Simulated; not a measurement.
# V_O (0) in a 24-atom cell of YVO4 (I4_1/amd), part 2 of 2

One charge state (0) of a vacancy in YVO4 (I4_1/amd), run in a cell of 24 host atoms with 1 O taken out.

Plane-wave PAW DFT, PBEsol; relaxation and single points of a defect supercell.

So far: Starting point; Relaxation, PBEsol.

## 2. Relaxation, PBEsol (continued)

Level of this step: plane-wave PAW DFT, PBEsol; relaxation of all atoms of a defect supercell; PAW set soft_1.

Relaxation path:

```
step  energy less that of the first step (eV)  largest force component (eV/Å)
   1                                   0.0000                          3.0451
   2                                  -0.7272                          1.4895
   3                                  -0.9155                          0.5572
   4                                  -0.8849                          0.6437
   5                                  -1.0107                          0.1987
   6                                  -1.0162                          0.1167
   7                                  -1.0186                          0.0838
   8                                  -1.0200                          0.0593
   9                                  -1.0211                          0.0686
  10                                  -1.0225                          0.0596
  11                                  -1.0235                          0.0798
  12                                  -1.0026                          0.5456
  13                                  -1.0266                          0.0740
  14                                  -1.0265                          0.1383
  15                                  -1.0273                          0.0171
```

Relaxation steps 4, 12, 14 were tried and not accepted.

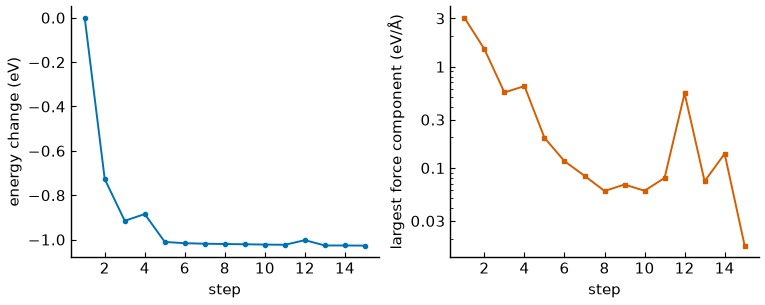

Energy and largest force along the relaxation.

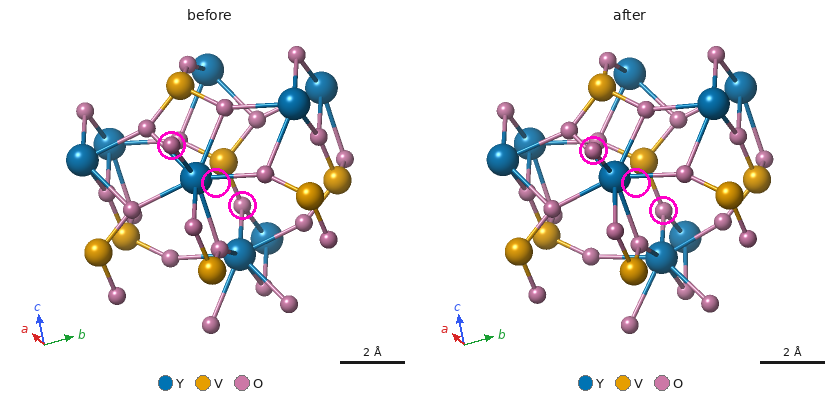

Before and after: the atoms that start within 5 Å of the centre. O15, which moves most, is ringed if it is among them. A ring with no atom in it marks the empty centre.

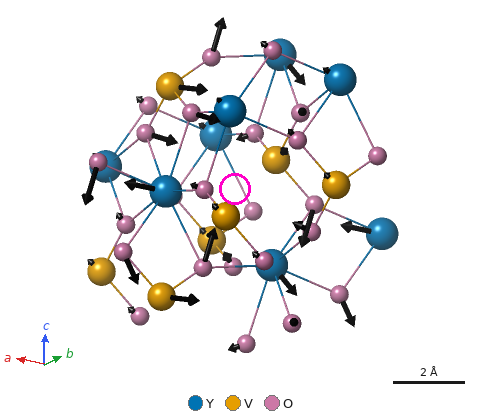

Displacements in the relaxation from the typed sites near the centre, exaggerated, the mean shift taken out; the longest in the cell stands for 0.22 Å. A ring marks the centre wherever it is empty.

The atoms that moved most (Å, from the sites as typed, ahead of the random displacement, the mean shift of all atoms taken out):

```
atom      dx      dy      dz  length
 O15   0.069   0.030  -0.202   0.216
 O20  -0.049  -0.004   0.175   0.182
  Y2   0.164  -0.004   0.004   0.164
  V6  -0.159  -0.007   0.014   0.160
 O13  -0.136   0.012  -0.017   0.138
 O11  -0.135  -0.017  -0.007   0.137
 O19  -0.071  -0.002  -0.115   0.135
  Y3  -0.089   0.012  -0.088   0.126
```

The relaxed structure:

```xyz
23
Lattice="7.1084 0.0000 0.0000 0.0000 7.1084 0.0000 0.0000 0.0000 6.2395" Properties=species:S:1:pos:R:3 pbc="T T T"
Y     0.0311    0.0021    0.0125
Y     3.7182    3.5615    3.1177
Y    -0.0892    3.5778    1.4657
Y     3.5728    0.0045    4.6919
V     0.0297    0.0173    3.1307
V     3.3955    3.5587    0.0082
V    -0.0326    3.5578    4.7103
V     3.5843    0.0101    1.5731
O     4.8924    0.0150    0.4773
O     0.0488    1.3470    2.0581
O     3.4190    4.8609    5.1362
O     0.0696    5.8018    2.0449
O     3.4179    2.2646    5.1255
O     2.2762    0.0086    0.4810
O     5.8656    3.5952    3.3809
O     0.0143    4.9176    5.7573
O     3.5833    1.3255    2.6703
O     1.3381    0.0081    4.2290
O     4.7953    3.5630    0.9697
O     2.1931    3.5618    1.2601
O     5.8076    0.0057    4.2046
O     0.0378    2.2100    5.7485
O     3.5888    5.7962    2.6555
```

The largest force component ends at 0.0171 eV/Å, within the tolerance of 0.02 eV/Å. The energy fell by 1.03 eV, counted from the randomly displaced start.

The atoms nearest to the centre after the run:

```
atom  distance (Å)
  V7         1.751
  Y2         2.452
 O20         2.490
  Y3         2.544
 O15         2.564
 O22         2.845
 O16         2.871
 O13         2.908
 O11         2.922
```

## 3. Levels and charges at this geometry

The relaxed structure is kept and the sampling changed to a 2×2×2 shifted mesh. This run also reports how far each state near the gap is spread, and the spin density at the nuclei.

The sampling is now a 2×2×2 shifted mesh.

q0_M2.point/input.yaml

```yaml
crystal:
  checkpoint: "../q0_M2.relax.run"
  host: checkpoint
basis:
  ecutwfc: 420
  xc_grid: 2
hamiltonian:
  xc: pbesol
  pseudopotentials: { kind: paw, paw: { folder: soft_1 }, xc_functional: pbe }
kpoints:
  mp_grid: { grid: [2, 2, 2], shift: [0.5, 0.5, 0.5] }
magnetization:
  spin_polarized: true
  initial_magnetization: 2
  spin_locking: { lock_magnetization: hard }
scf:
  occupations: { method: fermi_dirac, width: 0.01 }
  max_iter: 60
output:
  forces: true
  eigenvalues: true
  charged_corrections:
    epsilon: [4.01, 4.01, 4.89]
    static_epsilon: [9.78, 9.78, 15.47]
    defect_position: [0.184622, 0.5, 0.575205]
  eigenstates: { localisation: true }
  populations: true
  efg: {}
  band_densities: [{ bands: [v1, v1] }, { bands: [c1, c1] }]
  write_density: true
  write_potential: true
  volumetric_format: npy
  elf: true
checkpoint:
  read: "../q0_M2.relax.run"
  write: "../q0_M2.point.run"
  compress: false
  write_wavefunctions: false
  write_every: 100000
```

The run is started by

```
$ dft run input.yaml --threads 4 --pin off --max-ram 15073MiB --backend cpu --events-out ev --progress --plain --runs-dir out
```

Numbers of over 12 decimals in the logs are rounded to 6 here.

Log:

```text
[...]
crystal.checkpoint: the structure is that of <dir>, a `relax` run, at its step 15: its result, under pbesol at a charge of 0 e; 23 atoms read, 0 with a starting moment; crystal.structure_sha256 for this input is
Y: output.efg is read without spin–orbit coupling, which moves field gradients at and beside such atoms by some per cent and up to a factor of two; PAW files take it under magnetization.noncollinear and magnetization.spin_orbit
[...]
Crystal: 23 atoms, lattice volume = 315.274 Å³
Basis set: ecut = 420 eV, 6121 PW (Γ), exchange–correlation on 96×96×90 points (8 copies of the dense FFT grid, shifted against one another)
Bands: 117, of which v1, the nominal top of the filled ones, is band 93 counted from 1 (92 counted from 0)
Symmetry: 1 space group operations
[...]
k-points: 4 of 8 (time reversal used)
[...]
Stability of the state it starts from, as read at its close in the collinear treatment: not read negative (Ritz values of 1 − χ₀K, real part plus size of imaginary part, from 0.77 to 0.86, by its mixing steps under no symmetry); [...]
Starting moments: Σ|m| = 2 μB on 23 of 23 sites; this step starts from the density that it was given
[...]
iter 1 solved again at ethr=3.52e-6 eV; its pass at ethr=3.10e-3 eV (dr2=6.55e-3 eV) is discarded
[...]
SCF iter  10: F=-35164.244396 eV  HF=-35164.244396 eV  |F-HF|=7.44e-9  |Δ(HF+E_count)|=   7.57e-8  Δρ=2.17e-6 (↑2.17e-6 ↓2.09e-6)  dr2=4.52e-8  dr2_m=2.60e-9  M=2.000 μB ∫|m|=2.197 μB  ethr=5.38e-11  ⟨swp⟩=8.6  Hψ=5089  notcnv=0
SCF 1 converged in 10 iterations: F = -35164.244396 eV  dr2 = 4.52e-8
[...]
SCF converged after 10 iterations
[...]
Magnetization: 2.0000 μB (94.0000 up, 92.0000 down)
Absolute magnetization: 2.2016 μB (∫|ρ↑−ρ↓|, with the PAW one-centre terms)
[...]
Per-site moments (μB) at R_I (Å): [(0.0055042, 0.927294), (0.00830735, 0.892535), (0.024908, 0.922275), [... 20 left out ...]
Free energy (F): -35164.244396 eV
[...]
Internal energy: -35164.244247 eV  (E = F + TS)
E sigma→0 (E₀):  -35164.244321 eV
Entropy (-TS):   -0.000149 eV (-0.006 meV/atom)
Fermi energy:    9.335676 (↑ 9.335676, ↓ 7.741721) eV
[...]
--- Forces (eV/Å), atoms counted from 1 ---
  atom   1  Y      0.01954270     0.01893280    -0.00914893
  atom   2  Y      0.03298328     0.01628865     0.02394001
  atom   3  Y      0.01272875    -0.02251369    -0.06231569
  [... 3 atoms left out ...]
  atom   7  V     -0.01963766     0.09182500    -0.04110841
  [... 2 atoms left out ...]
  atom  10  O      0.02010896     0.01051141    -0.01630123
  atom  11  O     -0.01124737     0.00872417    -0.06117471
  [... 1 atom left out ...]
  atom  13  O     -0.00160624    -0.02357200    -0.00232362
  [... 1 atom left out ...]
  atom  15  O     -0.03522936    -0.03005143     0.07119893
  atom  16  O      0.01367749    -0.04842755    -0.03176297
  [... 3 atoms left out ...]
  atom  20  O     -0.03250714    -0.00757576     0.10250575
  [... 1 atom left out ...]
  atom  22  O      0.00837159    -0.04611921     0.02549378
  [... 1 atom left out ...]
  max |Σ_I F_I| component: 4.52e-5 eV/Å
--- PAW observables at the nuclei: V_zz in 10²¹ V/m², potentials from the cell's mean, atoms counted from 1 ---
  [... 2 lines on atoms farther from the defect left out ...]
  atom   2  Y  V_zz =    +6.244011   η = 0.8332   by run symmetry: allowed
            electrostatic potential = -5713.543461 V   contact ρ = 458740.867994 e/Å³   contact ρ_s (e/Å³): all electrons +0.357224, valence +0.358263
  atom   3  Y  V_zz =    +7.115685   η = 0.8132   by run symmetry: allowed
[...]
atom   7  V  V_zz =   -12.548626   η = 0.3263   by run symmetry: allowed
[...]
atom  10  O  V_zz =    -1.924457   η = 0.3661   by run symmetry: allowed
[...]
atom  11  O  V_zz =    +1.333595   η = 0.6827   by run symmetry: allowed
[...]
atom  13  O  V_zz =    +1.275350   η = 0.7061   by run symmetry: allowed
[...]
atom  15  O  V_zz =    +2.055799   η = 0.1621   by run symmetry: allowed
[...]
atom  16  O  V_zz =    +0.780476   η = 0.6671   by run symmetry: allowed
[...]
atom  20  O  V_zz =    +2.093793   η = 0.8571   by run symmetry: allowed
[...]
atom  22  O  V_zz =    +1.422011   η = 0.4483   by run symmetry: allowed
[...]
--- Band table (eV; the first three rows and the last of 8) ---
[...]
[... further k-points left out ...]
--- Löwdin populations: 23 sites ---
  site symbol       q [e]    m [muB]
     0      Y      9.8948     0.0202
     1      Y      9.8803     0.0707
     2      Y      9.9456     0.1323
  [... 3 atoms left out ...]
     6      V     11.8508     1.5851
  [... 2 atoms left out ...]
     9      O      6.6063    -0.0006
    10      O      6.6040     0.0062
  [... 1 atom left out ...]
    12      O      6.6052     0.0062
  [... 1 atom left out ...]
    14      O      6.6586     0.0154
    15      O      6.6147    -0.0234
  [... 3 atoms left out ...]
    19      O      6.6292     0.0069
  [... 1 atom left out ...]
    21      O      6.6088    -0.0358
  [... 1 atom left out ...]
  spilling = 0.003803 (of n_electrons = 186.000000)
--- Band densities, each state counted as filled ---
  window                                       electrons  max residual (eV)  cut levels
  bands: [v1, v1]                    1.000000 + 1.000000             1.6e-4           0
  bands: [c1, c1]                    1.000000 + 1.000000             4.7e-5           0
```

Elapsed: 13 s, on 4 threads of Intel Xeon Platinum 8488C (Sapphire Rapids), shared host; peak memory 1.1 GiB; 46 s of CPU time.

In the SCF lines HF is the Harris–Foulkes energy and dr2 the Hartree energy of the density residual, in eV; the loop may stop once dr2 is under the threshold and the program's other checks hold. Hψ counts applications of the Hamiltonian.

Under PBEsol at a 2×2×2 shifted mesh the largest force component on this structure is 0.10 eV/Å, so it isn't at rest in these settings.

States next to the filling edge at the first k-point, on the run's own zero (eigenstates.tsv). The participation number counts the atoms that a state is spread over, of 23; bands count from 0.

```
spin  band  energy (eV)  occupation  participation  largest share on  share
down    86        5.459        1.00           13.0               O15   0.14
down    87        5.573        1.00            9.5               O23   0.16
down    88        5.608        1.00           11.6               O12   0.14
down    89        5.703        1.00           10.2               O21   0.15
down    90        5.729        1.00           12.3               O15   0.14
down    91        5.974        1.00           11.2               O15   0.14
down    92        9.507        0.00            7.7                V6   0.27
down    93        9.604        0.00            4.7                V6   0.42
down    94        9.831        0.00            4.2                V8   0.44
down    95        9.885        0.00            6.9                V6   0.25
down    96        9.964        0.00            4.8                V5   0.42
  up    88        5.601        1.00           11.6               O12   0.14
  up    89        5.699        1.00            9.7               O21   0.16
  up    90        5.723        1.00           12.7               O15   0.14
  up    91        5.972        1.00           11.1               O15   0.14
  up    92        8.114        1.00            2.2                V7   0.68
  up    93        9.266        1.00            2.6                V7   0.61
  up    94        9.485        0.00            6.7                V6   0.27
  up    95        9.612        0.00            4.8                V7   0.39
  up    96        9.690        0.00            2.8                V6   0.58
  up    97        9.826        0.00            3.3                V8   0.53
  up    98        9.907        0.00            6.5                V8   0.31
```

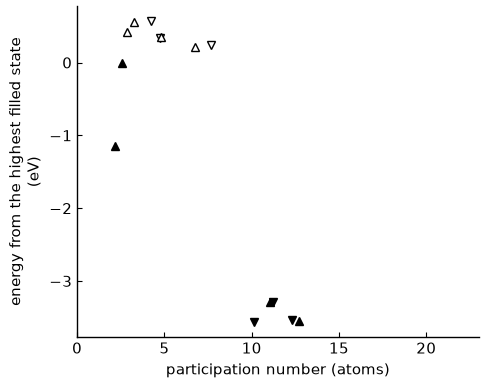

States next to the filling edge at the first k-point: energy against spread. Filled marks are occupied, open marks empty; triangles up and down are the spins.

Under PBEsol at the first k-point of a 2×2×2 shifted mesh, the highest filled state is spin up, spread over 3 of 23 atoms, and the lowest empty one, 0.22 eV above it, is spin up, spread over 7 of 23 atoms.

Valence electrons by atom (Löwdin), nearest atoms first, with the excess over far atoms of the same element, which can also hold differences between inequivalent host sites (the log counts sites from 0):

```
atom  distance from the centre (Å)  electrons  excess
  V7                          1.75     11.851   0.274
  Y2                          2.45      9.880  -0.006
 O20                          2.49      6.629   0.033
  Y3                          2.54      9.946   0.060
 O15                          2.56      6.659   0.063
 O22                          2.85      6.609   0.013
 O16                          2.87      6.615   0.019
 O13                          2.91      6.605   0.009
```

The largest moments in the atoms' spheres: V7 0.87, V6 0.05, O22 -0.04, V5 0.03, O16 -0.03, Y3 0.02 μB.

Isotropic hyperfine couplings from the contact spin densities (Fermi contact term with core polarisation, no dipolar part), the largest:

```
atom  isotope  distance from the centre (Å)  contact spin density (e/Å³)  A (MHz)
  V7      51V                          1.75                         3.99    348.1
  Y2      89Y                          2.45                        0.357     -5.8
 O20      17O                          2.49                       0.0951     -4.3
  V5      51V                          3.79                      -0.0431     -3.8
  Y3      89Y                          2.54                        0.214     -3.5
 O13      17O                          2.91                       0.0672     -3.0
 O11      17O                          2.92                       0.0667     -3.0
 O22      17O                          2.85                      -0.0601      2.7
 O16      17O                          2.87                      -0.0525      2.4
  V8      51V                          4.67                      -0.0227     -2.0
```

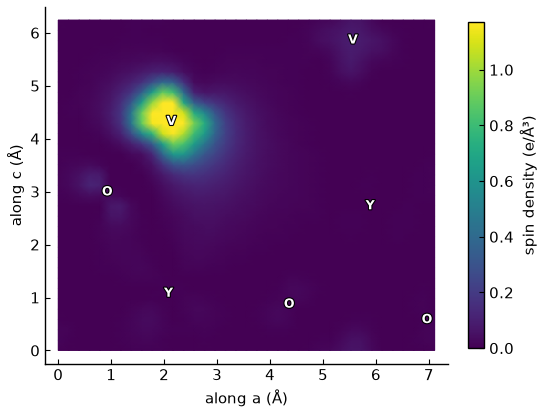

Spin density in the ac plane at fractional y = 0.500, through the centre, with atoms of Y and V and O within 0.45 Å of it.

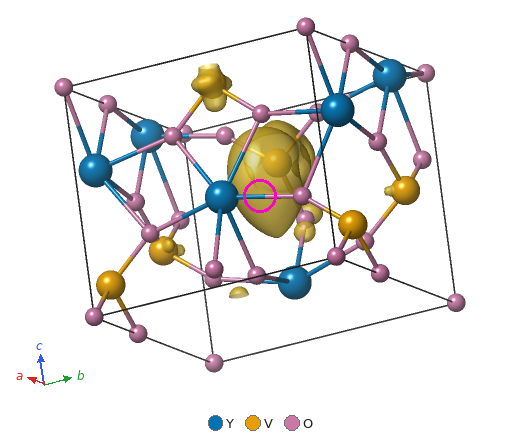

Surface of spin density = 0.034 e/Å³, which holds about 70 % of the integral of its size. A ring marks the centre wherever it is empty. Bonds to atoms that aren't drawn are left out.

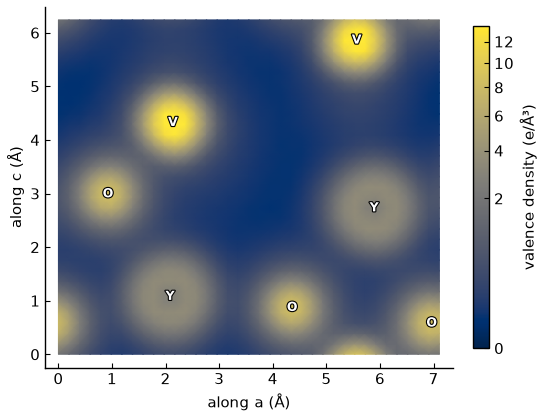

Valence density in the ac plane at fractional y = 0.500, through the centre, with atoms of Y and V and O within 0.45 Å of it. It is the smooth field of the valence electrons, not physical close to the nuclei. The colour scale is stretched toward low values.

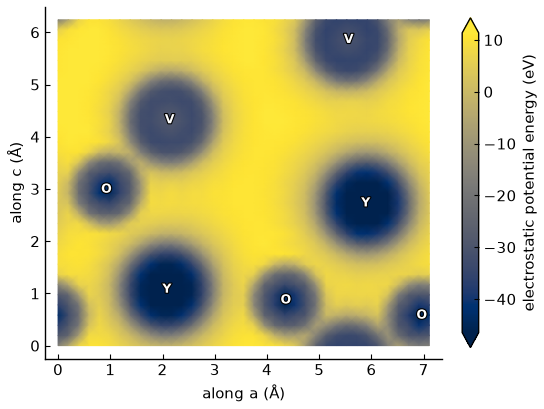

Electrostatic potential energy in the ac plane at fractional y = 0.500, through the centre, with atoms of Y and V and O within 0.45 Å of it. With pseudopotentials it is smooth inside the atoms' cores, unlike the true potential.

## 4. A series in k-mesh

q0_M2.s0/input.yaml

```yaml
crystal:
  checkpoint: "../q0_M2.relax.run"
  host: checkpoint
basis:
  ecutwfc: 420
  xc_grid: 2
hamiltonian:
  xc: pbesol
  pseudopotentials: { kind: paw, paw: { folder: soft_1 }, xc_functional: pbe }
kpoints:
  mp_grid: { grid: [1, 1, 1] }
magnetization:
  spin_polarized: true
  initial_magnetization: 2
  spin_locking: { lock_magnetization: hard }
scf:
  occupations: { method: fermi_dirac, width: 0.01 }
  max_iter: 60
output:
  forces: true
  eigenvalues: true
  charged_corrections:
    epsilon: [4.01, 4.01, 4.89]
    static_epsilon: [9.78, 9.78, 15.47]
    defect_position: [0.184622, 0.5, 0.575205]
checkpoint:
  read: "../q0_M2.relax.run"
  write: "../q0_M2.s0.run"
  compress: false
  write_wavefunctions: false
  write_every: 100000
```

Single points on the same structure, on Intel Xeon Platinum 8488C (Sapphire Rapids), shared host:

```
          setting  threads  energy less the last (eV)  largest force (eV/Å)  SCF cycles   time  peak memory (GiB)
      1x1x1 Gamma        4                     0.4329                 0.979          19  3.2 s               0.60
1x1x1 zone corner        4                    -0.5284                 0.555          14  2.7 s               0.68
      2x2x2 Gamma        4                    -0.0063                 0.201          15   12 s                1.4
    2x2x2 shifted        4                     0.0104                 0.103          10  8.8 s                1.1
      3x3x3 Gamma        4                     0.0000                 0.195          15   34 s                1.5
```

From the caveats of place-levels on the PBEsol run of this state at a 2×2×2 shifted mesh, each cut to its opening words:

- charge 0 (2 μB): its displacements don't fall off away from the defect: farther atoms stand 0.053 Å off the host's places

## 5. Results

- charge: 0
- total moment: 2.00 μB, locked in the input
- energy over the lowest state of this charge, uncorrected: 0.32 eV
- energy gained in the first finished relaxation of this state as set up: 1.03 eV, from the randomly displaced start
- largest displacement from the ideal sites: 0.22 Å
- atoms nearest to the centre: V 1.75, Y 2.45, O 2.49, Y 2.54, O 2.56, O 2.85, O 2.87 Å
- highest filled state at the first k-point: spin up, spread over 3 of 23 atoms
- lowest empty state at the first k-point: 0.22 eV above it, spin up, spread over 7 of 23 atoms
- largest contact hyperfine coupling: 348 MHz (51V, V7)

At charge 0 the cell relaxes by 1.03 eV from its start (a figure that depends in part on that start) in its first finished relaxation; after the last one (PBEsol) atoms stand up to 0.22 Å from the ideal sites; at the first k-point the highest filled state is spread over 3 of 23 atoms and the lowest empty one lies 0.22 eV above it. place-levels (PBEsol) holds charge 0 at 0 μB (lowest) and 2 μB (0.32 eV over the lowest), and puts (+1/0) at 2.44 eV and (0/−1) at 2.94 eV (with band filling) above the valence top, with a gap of 2.93 eV. Another run of this charge, with another spin or start, lies 0.32 eV lower under PBEsol at a 2×2×2 shifted mesh, so this is not the ground state. The energy fell by 1.027 eV from the randomly displaced start; against the sites as typed, O15 ends farthest off, by 0.22 Å, once the mean shift is taken out. What this leaves open: the images are only 6.2 Å apart; PBEsol makes the gap too small and tends to spread out bound carriers; force components of up to 0.10 eV/Å remain in a run at the final settings.

[Logs are printed without paths, hosts, clocks, repeated set-up lines and the standing remarks that a program may print on its own settings, such as how far it seeks lower states.]

[Hosts, paths, dates, database ids (printed as entryN), source tags and the programs' standing remarks are cut or masked in the printed files.]

[A defect's name tells the site on which it was built; relaxed atoms can leave that site.]

[For some hosts the program warned that the k-mesh of the response run may be too coarse for force constants and the static dielectric constant; such warnings are not shown here.]
